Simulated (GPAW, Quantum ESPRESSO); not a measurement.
# X-ray absorption near the K edge of Mg beside the emission into the same level

Mg (space group I4/mmm, No. 139), with a = 3.672 Å and c = 3.359 Å. The nearest neighbours of the Mg atom in question are 14 Mg at 3.09 to 3.67 Å. The Mg K edge was computed with LDA in GPAW, from dipole transitions into the empty bands. The core level stays filled, so the final states are those of the ground state. Each line is drawn as a Gaussian of 0.9 eV full width that widens to 3.5 eV at 25 eV.

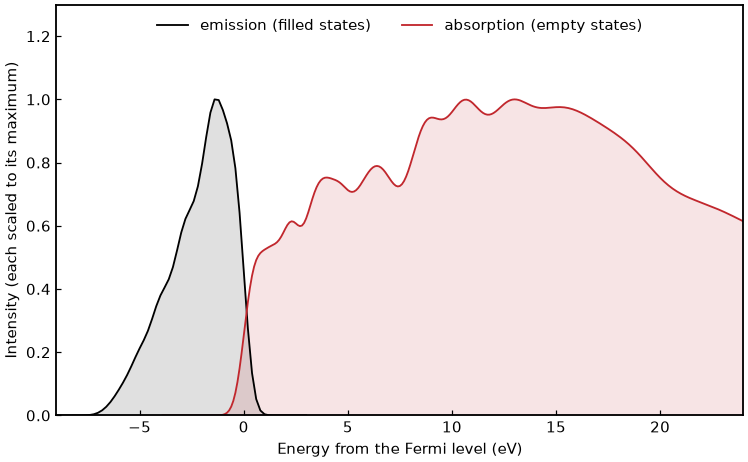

The emission is strongest 1.3 eV below the Fermi level, the absorption 13.0 eV above it. There is no gap on the mesh used, so the filled and empty parts meet. Both parts show p states of the Mg atom: emission the filled ones, absorption the empty ones. Small even ripples can come from the mesh. The missing core hole would change the absorption, in the first few eV most of all. Mg normally takes another structure (P6₃/mmc).

The underlying crystal structure is not the ambient form of Mg, or its cell was measured under non-ambient conditions.

Measured cost of the runs behind these results (LDA, Mg, 1 atom), all on 4 MPI ranks of Arm Neoverse V1, shared host:

| program | run | k-mesh | cutoff | spectrum's k-mesh | empty bands | wall time |
| --- | --- | --- | --- | --- | --- | --- |
| Quantum ESPRESSO's pw.x | SCF | 11×11×11 | 40 Ry | – | – | 2 s |
| GPAW | core-level spectrum | 14×14×14 | 500 eV | 12×12×12 | 17 | – |

[This study's Quantum ESPRESSO runs used version 7.5.]
